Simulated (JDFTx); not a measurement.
**BiTe: wannier calculation**

System: BiTe (2 atoms in the cell).
Method: Kohn-Sham DFT of a periodic cell, AM05, unnamed-code-NC-r2SCAN, no spin polarisation (JDFTx 1.7.0 (patched build)).

The structure derives from an entry of the Crystallography Open Database.

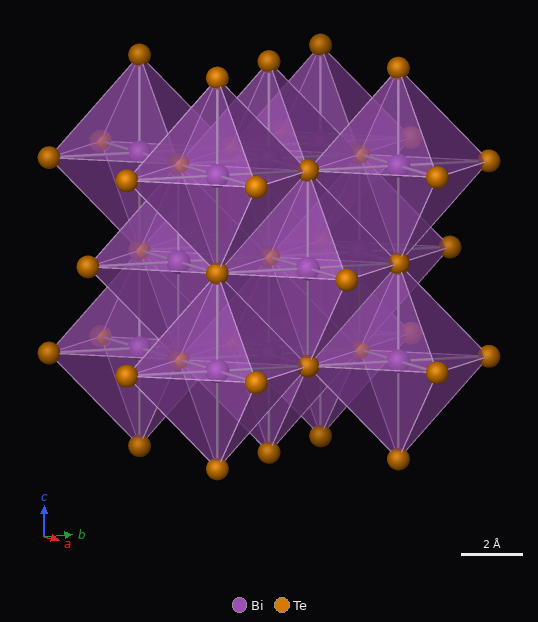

The structure (polyhedral view of the cell 4 times as large as that of the calculation, set on its symmetry axes, seen slightly off an axis; polyhedra are completed across the faces of the cell).

Input file:
```
lattice \
    0.0000000000     3.2350000000     3.2350000000 \
    3.2350000000     0.0000000000     3.2350000000 \
    3.2350000000     3.2350000000     0.0000000000
latt-scale 1.889726124626 1.889726124626 1.889726124626
coords-type Lattice
ion Bi     0.0000000000     0.0000000000     0.0000000000 1
ion Te     0.5000000000     0.5000000000     0.5000000000 1

ion-species pseudo/Bi.upf
ion-species pseudo/Te.upf
elec-cutoff 23 184
elec-ex-corr gga-x-am05 gga-c-am05
kpoint-folding 5 5 5
elec-smearing Fermi 0.00091873305
elec-n-bands 33
forces-output-coords Cartesian

wannier-initial-state run.$VAR
wannier-dump-name wannier.$VAR
wannier localizationMeasure FiniteDifference addAtomicOrbitals yes ignorePtillGroup 12 projectionThresholds 0.05 0.95 saveWfnsRealSpace no
wannier-minimize nIterations 1000 energyDiffThreshold 1e-6
```

Hardware: 1 thread of Arm Neoverse V1, 24 GiB of memory available, shared host.

Run as:
```bash
wannier -c 1 -i wannier.in -o wannier.out
```

Log:
```
*************** JDFTx 1.7.0 (patched build) ***************

Input parsed successfully to the following command list (including defaults):
[... the input with its defaults ...]

---------- Setting up symmetries ----------

Found 48 point-group symmetries of the bravais lattice
Found 48 space-group symmetries with basis
Applied RMS atom displacement 0 bohrs to make symmetries exact.

---------- Initializing the Grid ----------
R =
[            0      6.11326      6.11326  ]
[      6.11326            0      6.11326  ]
[      6.11326      6.11326            0  ]
unit cell volume = 456.93
G =
[  -0.513898   0.513898   0.513898  ]
[   0.513898  -0.513898   0.513898  ]
[   0.513898   0.513898  -0.513898  ]
Minimum fftbox size, Smin = [  56  56  56  ]
Chosen fftbox size, S = [  56  56  56  ]

---------- Initializing tighter grid for wavefunction operations ----------
R =
[            0      6.11326      6.11326  ]
[      6.11326            0      6.11326  ]
[      6.11326      6.11326            0  ]
unit cell volume = 456.93
G =
[  -0.513898   0.513898   0.513898  ]
[   0.513898  -0.513898   0.513898  ]
[   0.513898   0.513898  -0.513898  ]
Minimum fftbox size, Smin = [  40  40  40  ]
Chosen fftbox size, S = [  40  40  40  ]

---------- Exchange Correlation functional ----------
Initialized LibXC exchange functional 'Armiento & Mattsson 05'
Initialized LibXC correlation functional 'Armiento & Mattsson 05'

---------- Setting up pseudopotentials ----------
Width of ionic core gaussian charges (only for fluid interactions / plotting) set to 0

Reading pseudopotential file 'pseudo/Bi.upf':
  'Bi' pseudopotential, 'R2SCAN' functional
  the unnamed code make-channels, of a published file: Generated using ONCVPSP code by D. R. Hamann
  15 valence electrons, 3 orbitals, 9 projectors, 1001 radial grid points, with lMax = 3
    5D    l: 2   occupation: 10.0   eigenvalue: -1.023871
    6S    l: 0   occupation:  2.0   eigenvalue: -0.549071
    6P    l: 1   occupation:  3.0   eigenvalue: -0.172388
  NOTE: ignored section 'PP_TAUMOD'
  NOTE: ignored section 'PP_TAUATOM'
  Core radius for overlap checks: 2.73 bohrs.

Reading pseudopotential file 'pseudo/Te.upf':
  'Te' pseudopotential, 'R2SCAN' functional
  the unnamed code make-channels, of the all-electron atom
  16 valence electrons, 3 orbitals, 9 projectors, 1001 radial grid points, with lMax = 3
    5S    l: 0   occupation:  2.0   eigenvalue: -0.573719
    5P    l: 1   occupation:  4.0   eigenvalue: -0.226499
    4D    l: 2   occupation: 10.0   eigenvalue: -1.568764
  NOTE: ignored section 'PP_TAUMOD'
  NOTE: ignored section 'PP_TAUATOM'
  Core radius for overlap checks: 2.01 bohrs.

Initialized 2 species with 2 total atoms.

Folded 1 k-points by 5x5x5 to 125 k-points.

---------- Setting up k-points, bands, fillings ----------
Reduced to 10 k-points under symmetry.
Computing the number of bands and number of electrons
Reading initial fillings from 'run.fillings'.
nElectrons:  31.000000   nBands: 33   nStates: 10

----- Setting up reduced wavefunction bases (one per k-point) -----
average nbasis = 2404.840 , ideal nbasis = 2407.328

---------- Setting up ewald sum ----------
Optimum gaussian width for ewald sums = 2.776539 bohr.
Real space sum over 1331 unit cells with max indices [  5  5  5  ]
Reciprocal space sum over 2197 terms with max indices [  6  6  6  ]

---------- Allocating electronic variables ----------
Reading eigenvalues from 'run.eigenvals'.
Initializing wave functions:  reading from 'run.wfns'

----- Initializing Supercell corresponding to k-point mesh -----
Lattice vector linear combinations in supercell:
[   5   0   0  ]
[   0   5   0  ]
[   0   0   5  ]
Supercell lattice vectors:
[  0  30.5663  30.5663  ]
[  30.5663  0  30.5663  ]
[  30.5663  30.5663  0  ]

---------- Initializing Wannier Function solver ----------

Adding atomic orbitals as trial orbitals (ignoring semicore orbitals):
  Added 9 orbitals each for 1 Bi atoms.
  Added 9 orbitals each for 1 Te atoms.
  Ignored 0 semicore bands overall.
  Ignored 0 outer-p bands overall.

---------- Initializing supercell grid for Wannier functions ----------
Setting up finite difference formula on k-mesh ... found a 8 neighbour formula.
nbasis = 3479 for k = [   0.000   0.000   0.000  ]

Computing initial overlaps ... done.
WannierMinimize: Iter:   0  Omega:  8.477873217905774e+01  |grad|_K:  1.886e+00
WannierMinimize: Iter:   1  Omega:  8.255372410161159e+01  |grad|_K:  1.149e+00  alpha:  1.000e+00  linmin: -4.060e-01
WannierMinimize: Iter:   2  Omega:  8.240856773016986e+01  |grad|_K:  2.088e+00  alpha:  1.000e+00  linmin:  4.163e-01
WannierMinimize: Iter:   3  Omega:  8.187807076516673e+01  |grad|_K:  4.510e-01  alpha:  1.000e+00  linmin:  2.859e-01
WannierMinimize: Iter:   4  Omega:  8.185086862080620e+01  |grad|_K:  1.589e-01  alpha:  1.000e+00  linmin: -2.864e-01
WannierMinimize: Iter:   5  Omega:  8.184345041771597e+01  |grad|_K:  1.065e-01  alpha:  1.000e+00  linmin: -7.925e-01
WannierMinimize: Iter:   6  Omega:  8.183824483892553e+01  |grad|_K:  1.097e-01  alpha:  1.000e+00  linmin:  1.551e-01
WannierMinimize: Iter:   7  Omega:  8.183807851721014e+01  |grad|_K:  1.191e-01  alpha:  1.000e+00  linmin:  7.065e-01
WannierMinimize: Iter:   8  Omega:  8.183675596687868e+01  |grad|_K:  2.496e-02  alpha:  1.000e+00  linmin: -2.148e-01
WannierMinimize: Iter:   9  Omega:  8.183661879799016e+01  |grad|_K:  1.952e-02  alpha:  1.000e+00  linmin: -9.616e-01
WannierMinimize: Iter:  10  Omega:  8.183622884404670e+01  |grad|_K:  1.542e-02  alpha:  1.000e+00  linmin: -1.974e-01
WannierMinimize: Iter:  11  Omega:  8.183617242701595e+01  |grad|_K:  2.278e-02  alpha:  1.000e+00  linmin:  1.759e-01
WannierMinimize: Iter:  12  Omega:  8.183612372310151e+01  |grad|_K:  5.303e-03  alpha:  1.000e+00  linmin:  4.514e-01
WannierMinimize: Iter:  13  Omega:  8.183611943082320e+01  |grad|_K:  1.971e-03  alpha:  1.000e+00  linmin: -2.100e-01
WannierMinimize: Iter:  14  Omega:  8.183611820798444e+01  |grad|_K:  1.273e-03  alpha:  1.000e+00  linmin: -7.888e-01
WannierMinimize: Iter:  15  Omega:  8.183611722964774e+01  |grad|_K:  8.632e-04  alpha:  1.000e+00  linmin: -1.962e-01
WannierMinimize: Iter:  16  Omega:  8.183611710326711e+01  |grad|_K:  7.549e-04  alpha:  3.751e-01  linmin:  3.344e-07
WannierMinimize: Converged (|Delta Omega|<1.000000e-06 for 2 iters).

Optimum spread:
	Omega:  8.183611710326711e+01
	OmegaI: 5.944037022189085e+01

Centers in lattice coords:
	[ 1.8097e-09 3.19292e-09 -1.57914e-09 ] spread: 5.10761 bohr^2
	[ 9.3262e-10 8.89578e-10 -1.60435e-09 ] spread: 10.6533 bohr^2
	[ -3.75118e-09 -7.0317e-09 7.07833e-09 ] spread: 10.6533 bohr^2
	[ 4.97644e-09 1.42849e-09 -5.05448e-09 ] spread: 10.6533 bohr^2
	[ -9.86736e-11 2.02522e-11 1.94099e-11 ] spread: 1.79352 bohr^2
	[ 9.1452e-11 -1.73454e-11 -9.38848e-14 ] spread: 1.79352 bohr^2
	[ 2.89387e-11 -1.17927e-10 7.76026e-11 ] spread: 1.78894 bohr^2
	[ -3.058e-10 -1.55692e-10 2.50245e-10 ] spread: 1.79352 bohr^2
	[ -3.46053e-10 1.50614e-10 -4.75254e-11 ] spread: 1.78894 bohr^2
	[ 0.5 0.5 0.5 ] spread: 4.69761 bohr^2
	[ 0.5 0.5 0.5 ] spread: 8.31085 bohr^2
	[ 0.5 0.5 0.5 ] spread: 8.31085 bohr^2
	[ 0.5 0.5 0.5 ] spread: 8.31085 bohr^2
	[ 0.5 0.5 0.5 ] spread: 1.23486 bohr^2
	[ 0.5 0.5 0.5 ] spread: 1.23486 bohr^2
	[ 0.5 0.5 0.5 ] spread: 1.23773 bohr^2
	[ 0.5 0.5 0.5 ] spread: 1.23486 bohr^2
	[ 0.5 0.5 0.5 ] spread: 1.23773 bohr^2
Dumping 'wannier.mlwfH' ... done. Relative discarded imaginary part: 1.679800e-07
Done!
```

Results in brief:

| quantity | value |
| --- | --- |
| outcome | converged |
| space group (tolerance 0.01 Å) | Fm-3m (225) |
| wall time | 2.8 s |
| peak memory | 0.09 GiB |

Notes:

The settings depart from the standard set-up of this series, which can bear on the numbers. Points of doubt noted for this run: coarse mesh; may be a local minimum. Spin–orbit coupling is left out, which matters for Bi.
